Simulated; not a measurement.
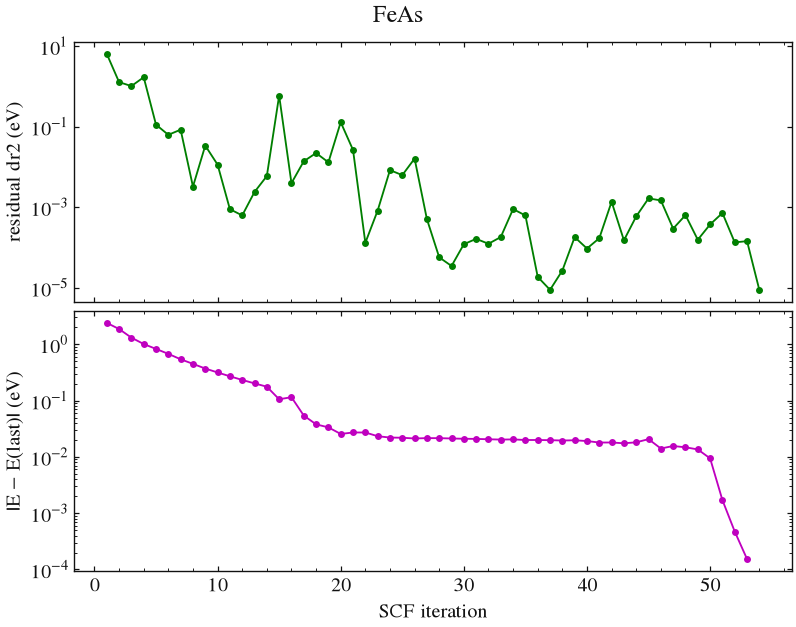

The plot shows the SCF iterations of a calculation: density residual dr2, distance of the Harris–Foulkes energy from its last value.

The run: FeAs (Pnma, 8 atoms in the cell), by DFT, PBE, PAW, plane waves, scalar-relativistic; cutoff 420 eV, 3×4×2 k-mesh, Fermi–Dirac smearing of 0.03 eV, non-collinear spins.
Setting under test: moments in random directions.

Did the calculation converge?

Answer. It was still iterating, at step 54, when the time limit ended it. The residual goes from 6 at the first step to 9 × 10⁻⁶ at the last. After iteration 49 the program gave up density mixing and went on by direct minimisation of the free energy. The program keeps the magnetisation out of the quasi-Newton mixer until iteration 13 and then restarts the mixer with it.

The run behind this (8 atoms in its input) was stopped at its time limit after 15 min of wall time on 4 threads of Arm Neoverse N1, with a peak memory of 2.4 GiB. The host was shared, so the time is rough. The program was a development build.
